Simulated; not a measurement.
## Field-gradient calculation of CaMn4Co2O12 (part 1 of 3)

CaMn4Co2O12 (C2, 19 atoms in the cell), computed with DFT, PBE, plane-wave PAW, default files, scalar-relativistic, spin-polarised.

The structure derives from a Materials Project entry. Figures and captions count atoms from 1; the log counts them from 0 in places.

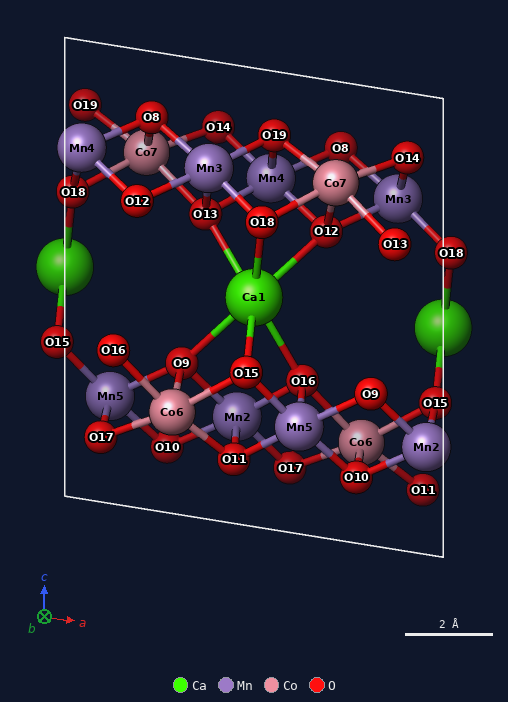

Figure 1. The structure as given in the input (ball-and-stick view of the cell 2 times as large as that of the calculation, set on its symmetry axes, along the b axis; atoms are numbered from 1 in the order of the input). An atom can appear more than once, as a periodic image.

The input
```yaml
crystal:
  lattice:
    - [4.4363242368, -2.5235708159, 0.0]
    - [4.4363242368, 2.5235708159, 0.0]
    - [-1.6921383587, 0.0, 10.482363125]
  atoms:
    - { symbol: Ca, position: [0.097235, 0.902765, 0.5] }
    - { symbol: Mn, position: [0.708354, 0.202577, 0.23423], spin: 3.0 }
    - { symbol: Mn, position: [0.134773, 0.626485, 0.765931], spin: 3.0 }
    - { symbol: Mn, position: [0.797423, 0.291646, 0.76577], spin: 3.0 }
    - { symbol: Mn, position: [0.373515, 0.865227, 0.234069], spin: 3.0 }
    - { symbol: Co, position: [0.040007, 0.527792, 0.221392], spin: 4.0 }
    - { symbol: Co, position: [0.472208, 0.959993, 0.778608], spin: 4.0 }
    - { symbol: O, position: [0.822476, 0.637041, 0.856572] }
    - { symbol: O, position: [0.732212, 0.886077, 0.330959] }
    - { symbol: O, position: [0.362959, 0.177524, 0.143428] }
    - { symbol: O, position: [0.023123, 0.869719, 0.139781] }
    - { symbol: O, position: [0.113923, 0.267788, 0.669041] }
    - { symbol: O, position: [0.800155, 0.943398, 0.665098] }
    - { symbol: O, position: [0.483128, 0.327544, 0.8588] }
    - { symbol: O, position: [0.396889, 0.561649, 0.333348] }
    - { symbol: O, position: [0.056602, 0.199845, 0.334902] }
    - { symbol: O, position: [0.672456, 0.516872, 0.1412] }
    - { symbol: O, position: [0.438351, 0.603111, 0.666652] }
    - { symbol: O, position: [0.130281, 0.976877, 0.860219] }
magnetization:
  spin_polarized: true
kpoints:
  mp_grid: { grid: [5, 5, 2] }
scf:
  occupations: { method: fermi_dirac, width: 0.02 }
hamiltonian:
  xc: pbe
  pseudopotentials: { kind: paw }
output:
  forces: true
  stress: true
  populations: true
  efg:
    quadrupole_moments_barn: { Ca: -0.0408, Mn: 0.33, Co: 0.42, O: -0.02558 }
    contact_densities: true
```

Machine: 2 threads of Intel Xeon @ 2.50GHz (Skylake/Cascade Lake), 189 GiB of memory available, shared host.

Launched with:
```bash
dft run input.yaml --threads 2 --pin off --max-ram 5120MiB --backend cpu --events-out ev --progress --plain --runs-dir out
```

Output
```
Warning: where an SCF of this run starts from atoms to list the orders of its open shells, Co (sites 5, 6, from 0) starts with 3.00 μB on its 3d shell, in the place of the 4.00 μB that the deck gives it: its open shells can hold no more by Hund's first rule. To start from spheres of the given moment, type scf.initial_density.shell_occupations: []
Engine: dft, x86_64-unknown-linux-gnu
Pseudopotentials: kind: paw
Pseudopotential: Ca, paw, valence charge 10, recommended cutoff 420 eV (normal), Ca.paw
Pseudopotential: Mn, paw, valence charge 15, recommended cutoff 420 eV (normal), Mn.paw
Pseudopotential: Co, paw, valence charge 17, recommended cutoff 420 eV (normal), Co.paw
Pseudopotential: O, paw, valence charge 6, recommended cutoff 420 eV (normal), O.paw
Functional definition: PBE
  parameter kappa = 0.804
  parameter beta = 0.06672455060314922
  exchange = pbe_x(kappa = kappa, mu = beta*pi^2/3)
  correlation = pbe_c(beta = beta)
Crystal: 19 atoms, lattice volume = 234.708 Å³
Basis set: ecut = 420 eV, 4619 PW (Γ), exchange–correlation on 72×72×144 points (8 copies of the dense FFT grid, shifted against one another)
Bands: 118, of which v1, the nominal top of the filled ones, is band 88 counted from 1 (87 counted from 0)
Symmetry: 2 space group operations
Space group: C2 (ITA 5), of the structure as read, at distance tolerance 6.2e-5 Å
Magnetic group: BNS 5.13 (UNI 20), of the structure as read, at distance tolerance 6.2e-5 Å
k-points: 18 of 50 (time reversal used)
Non-local potential: Ca, projectors of the file, l = 0: 3, l = 1: 2, l = 2: 2
Non-local potential: Mn, projectors of the file, l = 0: 3, l = 1: 2, l = 2: 3, l = 3: 1
Non-local potential: Co, projectors of the file, l = 0: 3, l = 1: 2, l = 2: 3, l = 3: 1
Non-local potential: O, projectors of the file, l = 0: 2, l = 1: 2, l = 2: 1
PAW form: soft (Blöchl's): semilocal exchange-correlation on the pseudo side does not see the compensation charge
PAW one-centre angular grid: Ca, 110 points (default); XC on 64 Gauss nodes
PAW one-centre angular grid: Mn, 590 points (default); XC on 64 Gauss nodes
PAW one-centre angular grid: Co, 590 points (default); XC on 64 Gauss nodes
PAW one-centre angular grid: O, 110 points (default); XC on 64 Gauss nodes
Initial density: superposition of atomic densities (chi_scale 0.1, normalization cell, long waves 1 % of neutral atoms (reshape's long-wave potential 1.01 eV rms, cloud 2.42 Å wide))
Starting moments: Σ|m| = 20 μB on 6 of 19 sites
Initial wavefunctions: pseudopotential atomic-orbital guess
Functional: x = pbe(κ = 0.804, μ = 0.2195149727645171), c = pbe(β = 0.06672455060314922)
SCF iter   1: F=—  HF=-34476.159772 eV  |F-HF|=—  |Δ(HF+E_count)|=         —  Δρ=1.45e-1 (↑1.00e-1 ↓1.45e-1)  dr2=7.76e1  dr2_m=2.15e1  M=12.000 μB ∫|m|=13.818 μB  β_m=0.30  ethr=3.10e-3  ⟨swp⟩=9.5  Hψ=18793  notcnv=0  defer=94
Mixer restart at iter 1: flushing history
preconditioner: auto → Resta (q_TF=auto, 2.600 Å⁻¹)  ε∞=7.7  [insulator: Δε(μ)=0.221 eV  Ē_g=10.541 eV  σ=0.020 eV  W_gap=0.99  n_scr=66 (ndim 8)  ℏωp=27.2 eV  f_vac=0.132  D(μ)=0.10/eV (n_scr^D=0)  ε∞_Penn≈7.7]
spin=Collinear: Resta preconditioning applied to the charge; magnetization (m = ρ↑ − ρ↓) channel mixes plain (no charge-response kernel on spin).
SCF iter   2: F=—  HF=-34476.809101 eV  |F-HF|=—  |Δ(HF+E_count)|=   6.49e-1  Δρ=9.03e-2 (↑9.03e-2 ↓8.40e-2)  dr2=6.57e0  dr2_m=1.44e1  M=12.000 μB ∫|m|=13.072 μB  β_m=0.42  ethr=3.10e-3  ⟨swp⟩=3.0  Hψ=8950  notcnv=0  defer=620
SCF iter   3: F=—  HF=-34475.258003 eV  |F-HF|=—  |Δ(HF+E_count)|=    1.55e0  Δρ=5.53e-2 (↑4.60e-2 ↓5.53e-2)  dr2=6.19e0  dr2_m=4.82e0  M=12.000 μB ∫|m|=13.067 μB  β_m=0.62  ethr=3.10e-3  ⟨swp⟩=3.0  Hψ=7502  notcnv=0  defer=642
SCF iter   4: F=—  HF=-34474.792020 eV  |F-HF|=—  |Δ(HF+E_count)|=   4.66e-1  Δρ=1.13e-2 (↑1.13e-2 ↓1.08e-2)  dr2=1.33e0  dr2_m=1.45e-2  M=12.000 μB ∫|m|=12.791 μB  β_m=0.54  ethr=3.10e-3  ⟨swp⟩=2.4  Hψ=6162  notcnv=0  defer=642
SCF iter   5: F=—  HF=-34474.596049 eV  |F-HF|=—  |Δ(HF+E_count)|=   1.96e-1  Δρ=5.21e-3 (↑5.21e-3 ↓4.31e-3)  dr2=2.60e-1  dr2_m=1.11e-2  M=12.000 μB ∫|m|=12.774 μB  β_m=0.77  ethr=7.58e-4  ⟨swp⟩=2.1  Hψ=5694  notcnv=0  defer=652
SCF iter   6: F=—  HF=-34474.635665 eV  |F-HF|=—  |Δ(HF+E_count)|=   3.96e-2  Δρ=4.58e-3 (↑3.41e-3 ↓4.58e-3)  dr2=1.27e-1  dr2_m=2.21e-3  M=12.000 μB ∫|m|=12.757 μB  β_m=0.68  ethr=1.47e-4  ⟨swp⟩=2.5  Hψ=7930  notcnv=0  defer=652
SCF iter   7: F=—  HF=-34474.633079 eV  |F-HF|=—  |Δ(HF+E_count)|=   2.59e-3  Δρ=2.61e-3 (↑2.61e-3 ↓1.59e-3)  dr2=3.00e-2  dr2_m=2.45e-3  M=12.000 μB ∫|m|=12.768 μB  β_m=0.60  ethr=7.19e-5  ⟨swp⟩=3.1  Hψ=8587  notcnv=0  defer=648
SCF iter   8: F=—  HF=-34474.636436 eV  |F-HF|=—  |Δ(HF+E_count)|=   3.36e-3  Δρ=8.33e-4 (↑7.32e-4 ↓8.33e-4)  dr2=4.35e-3  dr2_m=6.85e-4  M=12.000 μB ∫|m|=12.772 μB  β_m=0.80  ethr=1.70e-5  ⟨swp⟩=2.3  Hψ=6086  notcnv=0  defer=648
SCF iter   9: F=—  HF=-34474.641712 eV  |F-HF|=—  |Δ(HF+E_count)|=   5.28e-3  Δρ=6.28e-4 (↑6.28e-4 ↓4.91e-4)  dr2=1.73e-3  dr2_m=2.06e-4  M=12.000 μB ∫|m|=12.791 μB  β_m=0.79  ethr=2.47e-6  ⟨swp⟩=2.0  Hψ=6399  notcnv=0  defer=648
SCF iter  10: F=—  HF=-34474.642216 eV  |F-HF|=—  |Δ(HF+E_count)|=   5.04e-4  Δρ=3.57e-4 (↑3.51e-4 ↓3.57e-4)  dr2=4.94e-4  dr2_m=1.51e-4  M=12.000 μB ∫|m|=12.798 μB  β_m=0.89  ethr=9.81e-7  ⟨swp⟩=2.0  Hψ=6408  notcnv=0  defer=648
SCF iter  11: F=—  HF=-34474.642622 eV  |F-HF|=—  |Δ(HF+E_count)|=   4.05e-4  Δρ=4.74e-4 (↑4.74e-4 ↓4.30e-4)  dr2=1.00e-3  dr2_m=1.65e-4  M=12.000 μB ∫|m|=12.806 μB  β_m=0.93  ethr=2.81e-7  ⟨swp⟩=2.0  Hψ=7518  notcnv=0  defer=648
SCF iter  12: F=—  HF=-34474.642746 eV  |F-HF|=—  |Δ(HF+E_count)|=   1.24e-4  Δρ=3.93e-4 (↑3.93e-4 ↓3.79e-4)  dr2=8.44e-4  dr2_m=1.65e-4  M=12.000 μB ∫|m|=12.813 μB  β_m=0.96  ethr=2.81e-7  ⟨swp⟩=2.0  Hψ=7848  notcnv=0  defer=648
SCF iter  13: F=—  HF=-34474.643093 eV  |F-HF|=—  |Δ(HF+E_count)|=   3.47e-4  Δρ=4.59e-4 (↑4.59e-4 ↓4.13e-4)  dr2=1.28e-3  dr2_m=1.71e-4  M=12.000 μB ∫|m|=12.820 μB  β_m=0.27  ethr=2.81e-7  ⟨swp⟩=2.0  Hψ=6403  notcnv=0  defer=648
SCF iter  14: F=—  HF=-34474.643062 eV  |F-HF|=—  |Δ(HF+E_count)|=   3.10e-5  Δρ=3.21e-4 (↑2.78e-4 ↓3.21e-4)  dr2=7.22e-5  dr2_m=1.73e-4  M=12.000 μB ∫|m|=12.826 μB  β_m=0.97  ethr=2.81e-7  ⟨swp⟩=2.0  Hψ=5985  notcnv=0  defer=648
SCF iter  15: F=—  HF=-34474.643307 eV  |F-HF|=—  |Δ(HF+E_count)|=   2.45e-4  Δρ=3.01e-4 (↑2.63e-4 ↓3.01e-4)  dr2=3.76e-5  dr2_m=1.58e-4  M=12.000 μB ∫|m|=12.832 μB  β_m=0.99  ethr=4.10e-8  ⟨swp⟩=2.0  Hψ=7416  notcnv=0  defer=648
SCF iter  16: F=—  HF=-34474.643503 eV  |F-HF|=—  |Δ(HF+E_count)|=   1.96e-4  Δρ=2.81e-4 (↑2.73e-4 ↓2.81e-4)  dr2=7.80e-5  dr2_m=1.46e-4  M=12.000 μB ∫|m|=12.837 μB  β_m=0.48  ethr=2.14e-8  ⟨swp⟩=2.0  Hψ=7416  notcnv=0  defer=648
SCF iter  17: F=—  HF=-34474.643727 eV  |F-HF|=—  |Δ(HF+E_count)|=   2.23e-4  Δρ=2.43e-4 (↑2.24e-4 ↓2.43e-4)  dr2=2.53e-5  dr2_m=1.11e-4  M=12.000 μB ∫|m|=12.847 μB  β_m=0.37  ethr=2.14e-8  ⟨swp⟩=2.2  Hψ=7423  notcnv=0  defer=648
SCF iter  18: F=—  HF=-34474.643916 eV  |F-HF|=—  |Δ(HF+E_count)|=   1.90e-4  Δρ=1.96e-4 (↑1.91e-4 ↓1.96e-4)  dr2=2.65e-5  dr2_m=7.61e-5  M=12.000 μB ∫|m|=12.852 μB  β_m=0.30  ethr=1.44e-8  ⟨swp⟩=2.8  Hψ=7474  notcnv=0  defer=648
SCF iter  19: F=—  HF=-34474.644144 eV  |F-HF|=—  |Δ(HF+E_count)|=   2.28e-4  Δρ=1.22e-4 (↑1.21e-4 ↓1.22e-4)  dr2=3.77e-5  dr2_m=2.15e-5  M=12.000 μB ∫|m|=12.864 μB  β_m=0.93  ethr=1.44e-8  ⟨swp⟩=3.1  Hψ=8672  notcnv=0  defer=648
SCF iter  20: F=—  HF=-34474.644263 eV  |F-HF|=—  |Δ(HF+E_count)|=   1.19e-4  Δρ=9.65e-5 (↑9.65e-5 ↓9.17e-5)  dr2=6.50e-5  dr2_m=3.14e-6  M=12.000 μB ∫|m|=12.875 μB  β_m=0.96  ethr=1.44e-8  ⟨swp⟩=3.0  Hψ=7688  notcnv=0  defer=648
SCF iter  21: F=—  HF=-34474.644280 eV  |F-HF|=—  |Δ(HF+E_count)|=   1.72e-5  Δρ=7.53e-5 (↑7.53e-5 ↓7.26e-5)  dr2=4.42e-5  dr2_m=2.38e-6  M=12.000 μB ∫|m|=12.874 μB  β_m=0.85  ethr=1.44e-8  ⟨swp⟩=2.0  Hψ=7416  notcnv=0  defer=648
SCF iter  22: F=—  HF=-34474.644281 eV  |F-HF|=—  |Δ(HF+E_count)|=   5.95e-7  Δρ=5.06e-5 (↑4.88e-5 ↓5.06e-5)  dr2=7.41e-6  dr2_m=3.32e-6  M=12.000 μB ∫|m|=12.874 μB  β_m=0.77  ethr=1.44e-8  ⟨swp⟩=2.0  Hψ=6317  notcnv=0  defer=648
SCF iter  23: F=—  HF=-34474.644290 eV  |F-HF|=—  |Δ(HF+E_count)|=   9.34e-6  Δρ=3.43e-5 (↑3.43e-5 ↓3.19e-5)  dr2=5.71e-6  dr2_m=5.55e-7  M=12.000 μB ∫|m|=12.879 μB  β_m=0.87  ethr=4.21e-9  ⟨swp⟩=2.0  Hψ=7417  notcnv=0  defer=648
SCF iter  24: F=—  HF=-34474.644291 eV  |F-HF|=—  |Δ(HF+E_count)|=   8.32e-7  Δρ=2.00e-5 (↑2.00e-5 ↓1.69e-5)  dr2=2.25e-6  dr2_m=2.72e-7  M=12.000 μB ∫|m|=12.878 μB  β_m=0.93  ethr=3.25e-9  ⟨swp⟩=2.5  Hψ=7484  notcnv=0  defer=648
SCF iter  25: F=—  HF=-34474.644291 eV  |F-HF|=—  |Δ(HF+E_count)|=   2.96e-7  Δρ=1.17e-5 (↑1.17e-5 ↓1.08e-5)  dr2=8.05e-7  dr2_m=6.31e-8  M=12.000 μB ∫|m|=12.878 μB  β_m=0.88  ethr=1.28e-9  ⟨swp⟩=2.0  Hψ=5953  notcnv=0  defer=648
SCF iter  26: F=—  HF=-34474.644291 eV  |F-HF|=—  |Δ(HF+E_count)|=   4.07e-8  Δρ=1.25e-5 (↑1.25e-5 ↓1.22e-5)  dr2=1.05e-6  dr2_m=2.28e-8  M=12.000 μB ∫|m|=12.879 μB  β_m=0.84  ethr=4.57e-10  ⟨swp⟩=2.0  Hψ=7416  notcnv=0  defer=648
SCF iter  27: F=—  HF=-34474.644291 eV  |F-HF|=—  |Δ(HF+E_count)|=   7.27e-8  Δρ=8.77e-6 (↑8.77e-6 ↓8.52e-6)  dr2=5.14e-7  dr2_m=1.56e-8  M=12.000 μB ∫|m|=12.879 μB  β_m=0.92  ethr=4.57e-10  ⟨swp⟩=1.0  Hψ=4248  notcnv=0  defer=648
SCF iter  28: F=—  HF=-34474.644292 eV  |F-HF|=—  |Δ(HF+E_count)|=   4.95e-8  Δρ=7.27e-6 (↑7.27e-6 ↓6.86e-6)  dr2=3.56e-7  dr2_m=9.70e-9  M=12.000 μB ∫|m|=12.879 μB  β_m=0.72  ethr=2.92e-10  ⟨swp⟩=2.0  Hψ=7416  notcnv=0  defer=648
SCF iter  29: F=—  HF=-34474.644292 eV  |F-HF|=—  |Δ(HF+E_count)|=   2.02e-8  Δρ=2.01e-6 (↑1.77e-6 ↓2.01e-6)  dr2=1.87e-8  dr2_m=1.97e-9  M=12.000 μB ∫|m|=12.879 μB  β_m=0.85  ethr=2.02e-10  ⟨swp⟩=2.7  Hψ=6579  notcnv=0  defer=648
SCF iter  30: F=-34474.644291 eV  HF=-34474.644292 eV  |F-HF|=5.45e-8  |Δ(HF+E_count)|=   1.58e-8  Δρ=2.77e-6 (↑2.67e-6 ↓2.77e-6)  dr2=6.49e-8  dr2_m=2.08e-10  M=12.000 μB ∫|m|=12.879 μB  ethr=1.06e-11  ⟨swp⟩=12.5  Hψ=20256  notcnv=0
SCF 1 converged in 30 iterations: F = -34474.644291 eV  dr2 = 6.49e-8
  greatest PAW one-centre occupation: 1.000 electrons in one spin orbital (limit 2), on the Co atom at site 6 (counted from 0), in its partial waves of l = 1
Symmetry: 1 space group operations
k-points: 26 of 50 (time reversal used)
```

The run behind this (19 atoms in its input) needed 17 min on 2 threads of Intel Xeon at 2.5 GHz (Skylake/Cascade Lake). The machine was shared, and the program was a development build.
